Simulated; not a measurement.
# AlH2F: a trial structure relaxed, part 2 of 4

The task: take a trial cell of AlH2F to zero force and stress.

DFT PBE, scalar-relativistic, plane waves, PAW.

## 4. Rough relaxation on the coarse mesh

input.yaml reads:

```yaml
crystal:
  lattice:
    - [2.77751261, 0.0, 0.0]
    - [-1.3887563, 2.40539648, 0.0]
    - [0.0, 0.0, 12.4329105]
  atoms:
    - { symbol: Al, position: [0.33333333, 0.66666667, 0.75] }
    - { symbol: Al, position: [0.66666667, 0.33333333, 0.25] }
    - { symbol: H, position: [0.33333333, 0.66666667, 0.08401311] }
    - { symbol: H, position: [0.66666667, 0.33333333, 0.58401311] }
    - { symbol: H, position: [0.66666667, 0.33333333, 0.91598689] }
    - { symbol: H, position: [0.33333333, 0.66666667, 0.41598689] }
    - { symbol: F, position: [0.0, 0.0, 0.0] }
    - { symbol: F, position: [0.0, 0.0, 0.5] }
basis:
  ecutwfc: 420
kpoints:
  mp_grid: { grid: [6, 6, 2] }
hamiltonian:
  xc: pbe
scf:
  occupations: { method: gaussian, width: 0.1 }
  lower_state_search: "off"
output:
  forces: true
  stress: true
  eigenvalues: true
relax:
  adjacent_minimum: "off"
  f_tol: 0.04
  max_steps: 70
  cell: { stress_tol: 0.4 }
```

On the command line:

```bash
$ dft run input.yaml --threads 1 --pin off --max-ram 2560MiB --backend cpu --events-out ev --progress --plain --runs-dir out
```

What it wrote:

```text
Warning: RAYON_NUM_THREADS=1 ignored (pool sized by the plan → 1); use --threads N
Engine: dft, x86_64-unknown-linux-gnu
Pseudopotentials: kind: paw
Pseudopotential: Al, paw, valence charge 3, recommended cutoff 420 eV (normal), Al.paw
Pseudopotential: H, paw, valence charge 1, recommended cutoff 420 eV (normal), H.paw
Pseudopotential: F, paw, valence charge 7, recommended cutoff 420 eV (normal), F.paw
Functional definition: PBE
  parameter kappa = 0.804
  parameter beta = 0.06672455060314922
  exchange = pbe_x(kappa = kappa, mu = beta*pi^2/3)
  correlation = pbe_c(beta = beta)
Crystal: 8 atoms, lattice volume = 83.065 Å³
Basis set: ecut = 420 eV, 1649 PW (Γ), exchange–correlation on 40×40×180 points (8 copies of the dense FFT grid, shifted against one another)
Bands: 20, of which v1, the nominal top of the filled ones, is band 12 counted from 1 (11 counted from 0)
Symmetry: 24 space group operations
Space group: P63/mmc (ITA 194), of the structure as read, at distance tolerance 4.4e-5 Å
k-points: 14 of 72
Non-local potential: Al, projectors of the file, l = 0: 2, l = 1: 2, l = 2: 1
Non-local potential: H, projectors of the file, l = 0: 2, l = 1: 1
Non-local potential: F, projectors of the file, l = 0: 2, l = 1: 2, l = 2: 1
PAW form: soft (Blöchl's): semilocal exchange-correlation on the pseudo side does not see the compensation charge
PAW one-centre angular grid: Al, 110 points (default); XC on 64 Gauss nodes
PAW one-centre angular grid: H, 110 points (default); XC on 64 Gauss nodes
PAW one-centre angular grid: F, 110 points (default); XC on 64 Gauss nodes
Initial density: superposition of atomic densities (neutral atoms: chi_scale 0, normalization atom), corrected by the library's trained network
Initial wavefunctions: pseudopotential atomic-orbital guess
Functional: x = pbe(κ = 0.804, μ = 0.2195149727645171), c = pbe(β = 0.06672455060314922)
SCF iter   1: F=—  HF=-2746.212499 eV  |F-HF|=—  |Δ(HF+E_count)|=         —  Δρ=5.38e-3  dr2=6.29e-2  ethr=1.77e-3  ⟨swp⟩=7.9  Hψ=1662  notcnv=0  defer=7
preconditioner: auto → none  [insulator: Δε(μ)=0.167 eV  Ē_g=8.162 eV  σ=0.100 eV  W_gap=0.53  n_scr=8 (ndim 8)  ℏωp=18.2 eV  f_vac=0.000  D(μ)=3.11/eV (n_scr^D=10)  ε∞_Penn≈6.0]
SCF iter   2: F=—  HF=-2746.209402 eV  |F-HF|=—  |Δ(HF+E_count)|=   3.10e-3  Δρ=1.86e-3  dr2=2.21e-3  ethr=2.62e-4  ⟨swp⟩=1.0  Hψ=392  notcnv=0  defer=6
SCF iter   3: F=—  HF=-2746.210759 eV  |F-HF|=—  |Δ(HF+E_count)|=   1.36e-3  Δρ=9.65e-4  dr2=6.29e-4  ethr=9.22e-6  ⟨swp⟩=1.1  Hψ=247  notcnv=0  defer=6
SCF iter   4: F=—  HF=-2746.211160 eV  |F-HF|=—  |Δ(HF+E_count)|=   4.01e-4  Δρ=8.81e-5  dr2=5.05e-6  ethr=2.62e-6  ⟨swp⟩=2.1  Hψ=384  notcnv=0  defer=6
SCF iter   5: F=—  HF=-2746.211135 eV  |F-HF|=—  |Δ(HF+E_count)|=   2.50e-5  Δρ=3.36e-5  dr2=8.15e-7  ethr=2.10e-8  ⟨swp⟩=2.1  Hψ=396  notcnv=0  defer=6
SCF iter   6: F=-2746.211135 eV  HF=-2746.211135 eV  |F-HF|=2.11e-9  |Δ(HF+E_count)|=   3.32e-8  Δρ=3.09e-6  dr2=8.15e-9  ethr=4.17e-10  ⟨swp⟩=7.1  Hψ=1258  notcnv=0
SCF 1 converged in 6 iterations: F = -2746.211135 eV  dr2 = 8.15e-9
relax step   1: F+E_penalty+E_count = -2746.21113506 eV  Δ(F+E_penalty+E_count) = +0.000e0 eV  max|allowed force component| = 2.634e-1 eV/Å  Δτ_max = 0.0000 Å  P = -12.585 GPa  Ω = 83.065 Å³  (6 SCF iters, dr2 threshold 1.00e-7 eV, accepted)
Crystal: 8 atoms, lattice volume = 76.415 Å³
Basis set: ecut = 420 eV, 1509 PW (Γ), exchange–correlation on 40×40×180 points (8 copies of the dense FFT grid, shifted against one another)
Initial density: handed on by an earlier stage of this run
Initial wavefunctions: those handed on with the density
iter 1 solved again at ethr=1.08e-3 eV; its pass at ethr=3.10e-3 eV (dr2=2.60e-1 eV) is discarded
SCF iter   1: F=—  HF=-2746.934804 eV  |F-HF|=—  |Δ(HF+E_count)|=         —  Δρ=9.69e-3  dr2=2.62e-1  ethr=1.08e-3  ⟨swp⟩=1.2  Hψ=1714  notcnv=0
preconditioner: auto → none  [insulator: Δε(μ)=0.219 eV  Ē_g=8.474 eV  σ=0.100 eV  W_gap=0.76  n_scr=8 (ndim 8)  ℏωp=19.0 eV  f_vac=0.000  D(μ)=2.48/eV (n_scr^D=8)  ε∞_Penn≈6.0]
SCF iter   2: F=—  HF=-2746.893729 eV  |F-HF|=—  |Δ(HF+E_count)|=   4.11e-2  Δρ=4.01e-3  dr2=1.81e-2  ethr=1.08e-3  ⟨swp⟩=2.0  Hψ=349  notcnv=0
SCF iter   3: F=—  HF=-2746.890025 eV  |F-HF|=—  |Δ(HF+E_count)|=   3.70e-3  Δρ=1.34e-3  dr2=1.82e-3  ethr=7.54e-5  ⟨swp⟩=1.0  Hψ=384  notcnv=0  defer=3
SCF iter   4: F=—  HF=-2746.889547 eV  |F-HF|=—  |Δ(HF+E_count)|=   4.79e-4  Δρ=2.54e-4  dr2=4.25e-5  ethr=7.56e-6  ⟨swp⟩=1.6  Hψ=287  notcnv=0  defer=3
SCF iter   5: F=—  HF=-2746.889520 eV  |F-HF|=—  |Δ(HF+E_count)|=   2.67e-5  Δρ=6.33e-5  dr2=1.58e-6  ethr=1.77e-7  ⟨swp⟩=1.9  Hψ=341  notcnv=0  defer=3
SCF iter   6: F=-2746.889521 eV  HF=-2746.889521 eV  |F-HF|=6.02e-9  |Δ(HF+E_count)|=   1.08e-6  Δρ=7.45e-6  dr2=2.91e-8  ethr=3.33e-9  ⟨swp⟩=7.4  Hψ=1246  notcnv=0
SCF 2 converged in 6 iterations: F = -2746.889521 eV  dr2 = 2.91e-8
relax step   2: F+E_penalty+E_count = -2746.88952096 eV  Δ(F+E_penalty+E_count) = -6.784e-1 eV  max|allowed force component| = 4.156e-1 eV/Å  Δτ_max = 0.0326 Å  P = -9.940 GPa  Ω = 76.415 Å³  energy of the carried Pulay correction = +1.614e-2 eV  (6 SCF iters, dr2 threshold 8.00e-7 eV, accepted)
Crystal: 8 atoms, lattice volume = 70.856 Å³
Basis set: ecut = 420 eV, 1411 PW (Γ), exchange–correlation on 40×40×180 points (8 copies of the dense FFT grid, shifted against one another)
iter 1 solved again at ethr=4.44e-4 eV; its pass at ethr=3.10e-3 eV (dr2=1.07e-1 eV) is discarded
SCF iter   1: F=—  HF=-2747.478581 eV  |F-HF|=—  |Δ(HF+E_count)|=         —  Δρ=7.22e-3  dr2=1.08e-1  ethr=4.44e-4  ⟨swp⟩=1.3  Hψ=1702  notcnv=0
preconditioner: auto → none  [insulator: Δε(μ)=0.147 eV  Ē_g=8.959 eV  σ=0.100 eV  W_gap=0.68  n_scr=8 (ndim 8)  ℏωp=19.7 eV  f_vac=0.000  D(μ)=2.30/eV (n_scr^D=8)  ε∞_Penn≈5.8]
SCF iter   2: F=—  HF=-2747.460620 eV  |F-HF|=—  |Δ(HF+E_count)|=   1.80e-2  Δρ=3.47e-3  dr2=1.09e-2  ethr=4.44e-4  ⟨swp⟩=1.0  Hψ=280  notcnv=0
SCF iter   3: F=—  HF=-2747.458066 eV  |F-HF|=—  |Δ(HF+E_count)|=   2.55e-3  Δρ=1.07e-3  dr2=8.83e-4  ethr=4.54e-5  ⟨swp⟩=1.0  Hψ=328  notcnv=0  defer=1
SCF iter   4: F=—  HF=-2747.457867 eV  |F-HF|=—  |Δ(HF+E_count)|=   1.99e-4  Δρ=2.28e-4  dr2=2.96e-5  ethr=3.68e-6  ⟨swp⟩=1.5  Hψ=313  notcnv=0  defer=1
SCF iter   5: F=—  HF=-2747.457850 eV  |F-HF|=—  |Δ(HF+E_count)|=   1.63e-5  Δρ=6.81e-5  dr2=1.57e-6  ethr=1.24e-7  ⟨swp⟩=2.3  Hψ=396  notcnv=0  defer=1
SCF iter   6: F=-2747.457851 eV  HF=-2747.457851 eV  |F-HF|=3.40e-9  |Δ(HF+E_count)|=   6.42e-8  Δρ=8.71e-6  dr2=3.35e-8  ethr=3.33e-9  ⟨swp⟩=8.5  Hψ=1258  notcnv=0
the search or the solves at the SCF's close seem to have found levels that the self-consistency loop had missed (the run counts 1). By its estimate they hold under 1e-12 electrons; where the run keeps them, the occupations were computed again with them
SCF 3 converged in 6 iterations: F = -2747.457851 eV  dr2 = 3.35e-8
relax step   3: F+E_penalty+E_count = -2747.45785054 eV  Δ(F+E_penalty+E_count) = -5.683e-1 eV  max|allowed force component| = 5.650e-1 eV/Å  Δτ_max = 0.0531 Å  P = -6.785 GPa  Ω = 70.856 Å³  energy of the carried Pulay correction = +3.071e-2 eV  (6 SCF iters, dr2 threshold 8.00e-7 eV, accepted)
[... from here on, the SCF cycles and remarks between the steps are left out ...]
relax step   4: F+E_penalty+E_count = -2747.97209504 eV  Δ(F+E_penalty+E_count) = -5.142e-1 eV  max|allowed force component| = 6.735e-1 eV/Å  Δτ_max = 0.0802 Å  P = -3.364 GPa  Ω = 66.472 Å³  energy of the carried Pulay correction = +4.296e-2 eV  (6 SCF iters, dr2 threshold 8.00e-7 eV, accepted)
relax step   5: F+E_penalty+E_count = -2748.51170893 eV  Δ(F+E_penalty+E_count) = -5.396e-1 eV  max|allowed force component| = 7.405e-1 eV/Å  Δτ_max = 0.1234 Å  P = -2.203 GPa  Ω = 64.614 Å³  energy of the carried Pulay correction = +4.838e-2 eV  (6 SCF iters, dr2 threshold 8.00e-7 eV, accepted)
relax step   6: F+E_penalty+E_count = -2749.02086376 eV  Δ(F+E_penalty+E_count) = -5.092e-1 eV  max|allowed force component| = 4.234e-1 eV/Å  Δτ_max = 0.1824 Å  P = +1.301 GPa  Ω = 62.080 Å³  energy of the carried Pulay correction = +5.599e-2 eV  (6 SCF iters, dr2 threshold 8.00e-7 eV, accepted)
relax step   7: F+E_penalty+E_count = -2749.06146649 eV  Δ(F+E_penalty+E_count) = -4.060e-2 eV  max|allowed force component| = 3.195e-1 eV/Å  Δτ_max = 0.1871 Å  P = +2.951 GPa  Ω = 61.916 Å³  energy of the carried Pulay correction = +5.649e-2 eV  (6 SCF iters, dr2 threshold 8.00e-7 eV, accepted)
relax step   8: F+E_penalty+E_count = -2749.12890334 eV  Δ(F+E_penalty+E_count) = -6.744e-2 eV  max|allowed force component| = 4.858e-2 eV/Å  Δτ_max = 0.0559 Å  P = -0.716 GPa  Ω = 63.936 Å³  energy of the carried Pulay correction = +5.039e-2 eV  (6 SCF iters, dr2 threshold 8.00e-7 eV, accepted)
relax step   9: F+E_penalty+E_count = -2749.13364596 eV  Δ(F+E_penalty+E_count) = -4.743e-3 eV  max|allowed force component| = 1.004e-2 eV/Å  Δτ_max = 0.0133 Å  P = -0.207 GPa  Ω = 63.527 Å³  energy of the carried Pulay correction = +5.161e-2 eV  (6 SCF iters, dr2 threshold 8.00e-7 eV, accepted)
relax step  10: F+E_penalty+E_count = -2749.12633483 eV  Δ(F+E_penalty+E_count) = +7.311e-3 eV  max|allowed force component| = 8.974e-3 eV/Å  Δτ_max = 0.0000 Å  P = -0.397 GPa  Ω = 63.527 Å³  stress off target by 5.26e-1 GPa  SCF on the basis re-selected at this cell (its energy is not comparable with the rows above)  (6 SCF iters)
relax step  11: F+E_penalty+E_count = -2749.12749220 eV  Δ(F+E_penalty+E_count) = -1.157e-3 eV  max|allowed force component| = 2.556e-3 eV/Å  Δτ_max = 0.0009 Å  P = -0.023 GPa  Ω = 63.280 Å³  energy of the carried Pulay correction = +7.820e-4 eV  (6 SCF iters, dr2 threshold 6.92e-7 eV, accepted)
iter 1 solved again at ethr=1.46e-7 eV; its pass at ethr=3.10e-3 eV (dr2=3.52e-5 eV) is discarded
SCF iter   1: F=—  HF=-2749.126699 eV  |F-HF|=—  |Δ(HF+E_count)|=         —  Δρ=3.35e-5  dr2=1.10e-7  ethr=1.46e-7  ⟨swp⟩=2.9  Hψ=2180  notcnv=0
preconditioner: auto → none  [insulator: Δε(μ)=0.115 eV  Ē_g=13.061 eV  σ=0.100 eV  W_gap=0.58  n_scr=6 (ndim 8)  ℏωp=22.9 eV  f_vac=0.000  D(μ)=2.49/eV (n_scr^D=24)  ε∞_Penn≈4.1]
SCF iter   2: F=—  HF=-2749.126722 eV  |F-HF|=—  |Δ(HF+E_count)|=   2.34e-5  Δρ=1.41e-5  dr2=1.52e-8  ethr=4.60e-10  ⟨swp⟩=2.0  Hψ=451  notcnv=0
iter 3 did not close the SCF: its close was put off for the readings that it lacked (scf_convergence_deferred on its scf_iter line)
SCF iter   3: F=-2749.126722 eV  HF=-2749.126722 eV  |F-HF|=1.26e-9  |Δ(HF+E_count)|=   3.68e-8  Δρ=2.18e-6  dr2=4.71e-10  ethr=6.33e-11  ⟨swp⟩=2.0  Hψ=441  notcnv=0
iter 4 did not close the SCF: its close was put off for the readings that it lacked (scf_convergence_deferred on its scf_iter line)
SCF iter   4: F=-2749.126722 eV  HF=-2749.126722 eV  |F-HF|=1.82e-12  |Δ(HF+E_count)|=   1.36e-9  Δρ=2.22e-7  dr2=1.85e-11  ethr=1.96e-12  ⟨swp⟩=2.2  Hψ=426  notcnv=0
iter 5 did not close the SCF: its close was put off for the readings that it lacked (scf_convergence_deferred on its scf_iter line)
SCF iter   5: F=-2749.126722 eV  HF=-2749.126722 eV  |F-HF|=0.00e0  |Δ(HF+E_count)|=  8.19e-12  Δρ=4.51e-8  dr2=7.38e-13  ethr=1.00e-12  ⟨swp⟩=1.0  Hψ=280  notcnv=0
iter 6 did not close the SCF: its close was put off for the readings that it lacked (scf_convergence_deferred on its scf_iter line)
SCF iter   6: F=-2749.126722 eV  HF=-2749.126722 eV  |F-HF|=9.09e-13  |Δ(HF+E_count)|=  9.09e-13  Δρ=6.59e-9  dr2=8.18e-15  ethr=1.00e-12  ⟨swp⟩=1.0  Hψ=280  notcnv=0
SCF iter   7: F=-2749.126722 eV  HF=-2749.126722 eV  |F-HF|=4.55e-13  |Δ(HF+E_count)|=    0.00e0  Δρ=1.17e-9  dr2=7.08e-16  ethr=1.00e-12  ⟨swp⟩=1.0  Hψ=616  notcnv=0
SCF 12 converged in 7 iterations: F = -2749.126722 eV  dr2 = 7.08e-16
relax step  12: F+E_penalty+E_count = -2749.12672236 eV  Δ(F+E_penalty+E_count) = +7.698e-4 eV  max|allowed force component| = 2.569e-3 eV/Å  Δτ_max = 0.0000 Å  P = -0.043 GPa  Ω = 63.280 Å³  stress off target by 4.51e-2 GPa  SCF on the basis re-selected at this cell (its energy is not comparable with the rows above)  (7 SCF iters)
basis re-selected at this cell: Δ(F+E_penalty+E_count) = +7.698e-4 eV, ΔP = -0.020 GPa vs the last step (what re-selecting the basis moved, of the pressure what is left beyond the Pulay correction that the steps carried, after the strain that the cell walked since its last selection, with what the two solves' SCF thresholds leave and, on support functions, any second-order correction that the steps lacked; it is no measure of the basis error at this ecutwfc). This SCF's stress stands 4.51e-2 GPa from its target on what of the cell is left free (relax.cell.stress_tol is 4.00e-1 GPa) and its largest allowed force component is 2.57e-3 eV/Å (relax.f_tol is 4.00e-2 eV/Å): within both
SCF converged after 7 iterations
Free energy (F): -2749.126722 eV
Harris-Foulkes:  -2749.126722 eV  (|F-HF|=4.55e-13)
Internal energy: -2749.114273 eV  (E = F + TS)
E sigma→0 (E₀):  -2749.120497 eV
Entropy (-TS):   -0.012450 eV (-1.556 meV/atom)
Fermi energy:    5.026536 eV
--- Per-component energies (eV) ---
  E_band       = -47.863376
  E_kinetic    = 508.941887
  E_local      = -1366.500798  (includes V_loc(G=0)·N_el)
  E_nonlocal   = 170.822508
  E_hartree    = 542.311793
  E_xc         = -272.997355
  E_vxc        = -306.657271  (∫ρ·V_xc dr)
  E_paw        = -1335.241178  (= ΣΔE_a)
  E_vpaw       = -139.093103  (= ΣTr[D̂ρ^β])
  E_aug_tail   = -0.000185  (compensation charges beyond the density's cutoff)
  E_ewald      = -996.450945
  E_smearing   = -0.012450  (= −TS)
  E_closure    = -0.000000  (closes the sum)
  Σ components = -2749.126722   (vs F -2749.126722, Δ=0.00e0)
--- Forces (eV/Å), atoms counted from 1 ---
  atom   1  Al    -0.00000000     0.00000000     0.00000000
  atom   2  Al     0.00000000    -0.00000000    -0.00000000
  atom   3  H      0.00000000     0.00000000     0.00256939
  atom   4  H      0.00000000    -0.00000000     0.00256939
  atom   5  H      0.00000000    -0.00000000    -0.00256939
  atom   6  H      0.00000000     0.00000000    -0.00256939
  atom   7  F      0.00000000     0.00000000    -0.00000000
  atom   8  F      0.00000000     0.00000000     0.00000000
  max |Σ_I F_I| component: 2.82e-17 eV/Å
--- Stress (GPa, compression-positive) ---
       -0.045132       0.000000      -0.000000
        0.000000      -0.045132      -0.000000
       -0.000000       0.000000      -0.039750
  P = ⅓ Tr σ = -0.0433 GPa (-0.433 kbar)
--- Band table (eV; the first three rows and the last of 14) ---
  k-point 0: bands = ["-17.2564", "-17.2302", "-5.8399", "-4.9856", "-1.9065", "0.7978", "2.2757", "2.7291", "2.7291", "2.7361", "2.7361", "5.2256", "9.5910", "11.9350", "16.6557", "17.0126", "17.0126", "17.1518", "17.2439", "17.2439"]
  k-point 1: bands = ["-17.2434", "-17.2434", "-5.4801", "-5.4801", "-0.8006", "-0.8006", "2.7329", "2.7329", "2.7329", "2.7329", "3.9673", "3.9673", "10.7588", "10.7588", "16.6796", "16.6796", "17.1238", "17.1238", "17.1238", "17.1238"]
  k-point 2: bands = ["-17.1308", "-17.1096", "-5.2176", "-4.4794", "-1.4300", "0.3816", "2.1196", "2.3424", "2.6083", "2.6187", "3.1891", "5.0806", "9.6957", "9.9535", "12.0558", "13.8789", "14.9228", "15.0563", "15.5577", "16.2247"]
  k-point 13: bands = ["-16.6649", "-16.6649", "-1.1796", "-1.1796", "0.2203", "0.2203", "0.9030", "0.9030", "1.9529", "1.9529", "4.7099", "4.7099", "5.1675", "5.1675", "6.1214", "6.1214", "10.8211", "10.8211", "14.3250", "14.3250"]
--- Relaxed structure (10 steps of the walk, 10 accepted, 2 SCFs on fresh bases) ---
  F+E_penalty+E_count = -2749.12672236 eV   max|allowed force component| = 2.569e-3 eV/Å   (the final SCF, on the basis selected at the relaxed cell)
  cell:  # Å, volume = 63.2796 Å³
    - [2.832453094622587, -2.943852624953302e-9, 0.0]
    - [-1.4162265447618425, 2.4529763364429353, 0.0]
    - [0.0, 0.0, 9.10767395328641]
  atoms:
    - { symbol: Al, position: [0.3333333333333333, 0.6666666666666666, 0.7500000000000001] }
    - { symbol: Al, position: [0.6666666666666667, 0.3333333333333333, 0.25000000000000006] }
    - { symbol: H, position: [0.3333333333333333, 0.6666666666666666, 0.13151607379973176] }
    - { symbol: H, position: [0.6666666666666667, 0.3333333333333333, 0.6315160737997318] }
    - { symbol: H, position: [0.6666666666666667, 0.3333333333333333, 0.8684839262002684] }
    - { symbol: H, position: [0.3333333333333333, 0.6666666666666666, 0.3684839262002683] }
    - { symbol: F, position: [-2.7035706350494734e-34, 2.4499679273801027e-36, -3.836985361501814e-19] }
    - { symbol: F, position: [-2.280876837262475e-34, 1.5632882498726013e-34, 0.5000000000000001] }
```

Run time: 19 s. Hardware: 1 thread of Intel Xeon Platinum 8259CL at 2.50GHz (Skylake/Cascade Lake), shared host; peak memory 0.4 GiB.

The steps of the relaxation:

| step | E - E(step 1) (eV/cell) | largest force component (eV/Å) | pressure (GPa) | volume (Å³) |
| --- | --- | --- | --- | --- |
| 1 | 0.0000 | 0.2634 | -12.59 | 83.06 |
| 2 | -0.6784 | 0.4156 | -9.94 | 76.42 |
| 3 | -1.2467 | 0.5650 | -6.79 | 70.86 |
| 4 | -1.7610 | 0.6735 | -3.36 | 66.47 |
| 5 | -2.3006 | 0.7405 | -2.20 | 64.61 |
| 6 | -2.8097 | 0.4234 | 1.30 | 62.08 |
| 7 | -2.8503 | 0.3195 | 2.95 | 61.92 |
| 8 | -2.9178 | 0.0486 | -0.72 | 63.94 |
| 9 | -2.9225 | 0.0100 | -0.21 | 63.53 |
| 10 | -2.9152 | 0.0090 | -0.40 | 63.53 |
| 11 | -2.9164 | 0.0026 | -0.02 | 63.28 |
| 12 | -2.9156 | 0.0026 | -0.04 | 63.28 |

Step 1 is the start. Steps 10, 12 each repeat the geometry before them on a plane-wave basis chosen anew, so the energy can jump there without any move.

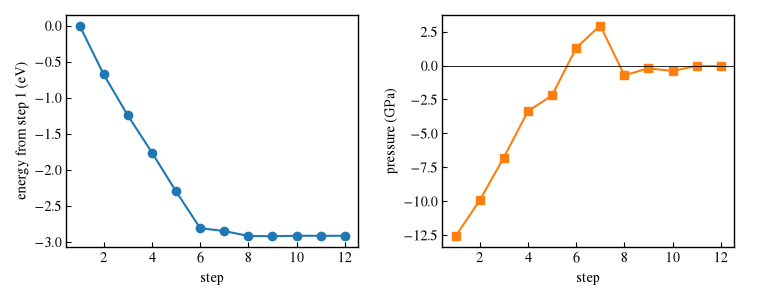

Energy and pressure along the relaxation.

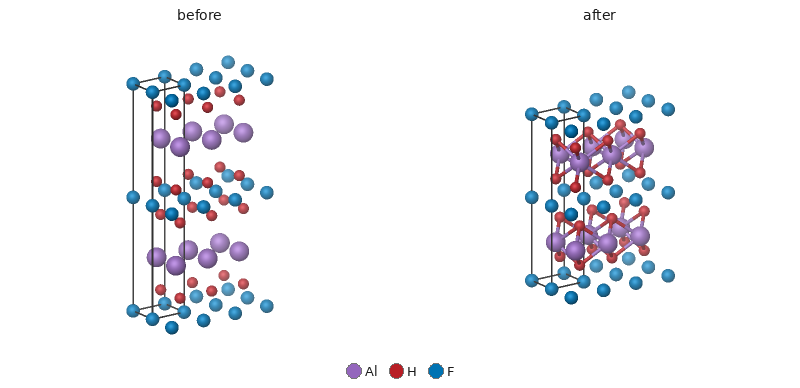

The structure before (left) and after (right) the relaxation, drawn at the same scale.

|  | before | after | change |
| --- | --- | --- | --- |
| a (Å) | 2.778 | 2.832 | +2.0 % |
| b (Å) | 2.778 | 2.832 | +2.0 % |
| c (Å) | 12.433 | 9.108 | -26.7 % |
| volume (Å³/atom) | 10.38 | 7.91 | -23.8 % |
| shortest distance (Å) | 1.914 | 1.959 | +2.4 % |
| space group (0.01 Å) | P6_3/mmc | P6_3/mmc | same |

The run keeps the 24 symmetry operations of the start, so it could not have lowered the symmetry.

## 5. Spin check on a coarse mesh

input.yaml reads:

```yaml
crystal:
  lattice:
    - [2.8324530946, 0.0, 0.0]
    - [-1.4162265473, 2.452976335, 0.0]
    - [0.0, 0.0, 9.1076739533]
  atoms:
    - { symbol: Al, position: [0.3333333333, 0.6666666667, 0.75] }
    - { symbol: Al, position: [0.6666666667, 0.3333333333, 0.25] }
    - { symbol: H, position: [0.3333333333, 0.6666666667, 0.1315160738] }
    - { symbol: H, position: [0.6666666667, 0.3333333333, 0.6315160738] }
    - { symbol: H, position: [0.6666666667, 0.3333333333, 0.8684839262] }
    - { symbol: H, position: [0.3333333333, 0.6666666667, 0.3684839262] }
    - { symbol: F, position: [0.0, 0.0, 0.0], spin: 1.0 }
    - { symbol: F, position: [0.0, 0.0, 0.5], spin: 1.0 }
basis:
  ecutwfc: 420
kpoints:
  mp_grid: { grid: [6, 6, 2] }
hamiltonian:
  xc: pbe
scf:
  occupations: { method: gaussian, width: 0.1 }
  lower_state_search: "off"
output:
  forces: true
  stress: true
  eigenvalues: true
  populations: true
magnetization:
  spin_polarized: true
```

On the command line:

```bash
$ dft run input.yaml --threads 1 --pin off --max-ram 2560MiB --backend cpu --events-out ev --progress --plain --runs-dir out
```

What it wrote, shortened:

```text
[...]
SCF converged after 18 iterations
Magnetization: -0.0000 μB (12.0000 up, 12.0000 down)
Absolute magnetization: 0.0000 μB (∫|ρ↑−ρ↓|, with the PAW one-centre terms)
Spin contamination: 0.0000 ħ² per cell (⟨S²⟩ above its minimum at these occupations)
[...]
Free energy (F): -2749.126722 eV
[...]
E sigma→0 (E₀):  -2749.120497 eV
Entropy (-TS):   -0.012450 eV (-1.556 meV/atom)
Fermi energy:    5.026536 eV
[...]
--- Löwdin populations: 8 sites ---
  site symbol       q [e]    m [muB]
     0     Al      2.4158    -0.0000
     1     Al      2.4158    -0.0000
     2      H      0.9820     0.0000
     3      H      0.9820     0.0000
     4      H      0.9820     0.0000
     5      H      0.9820     0.0000
     6      F      7.4632    -0.0000
     7      F      7.4632    -0.0000
  spilling = 0.013073 (of n_electrons = 24.000000)
```

Run time: 4.5 s. Hardware: 1 thread of Intel Xeon Platinum 8259CL at 2.50GHz (Skylake/Cascade Lake), shared host; peak memory 0.36 GiB.

Site by site:

```csv
atom,Löwdin electrons
Al1,2.42
Al2,2.42
H3,0.98
H4,0.98
H5,0.98
H6,0.98
F7,7.46
F8,7.46
```

The Löwdin counts miss 0.31 of the 24 electrons, which the atomic orbitals do not span, so they are no charges.

The same cell is solved with trial moments on F. The largest site moment that stays is 0.00 μB and the cell's total 0.00 μB. The workflow keeps spin only above 0.25 μB on a site, so the next run goes without spin.

(Part 2 of 4 ends here.)
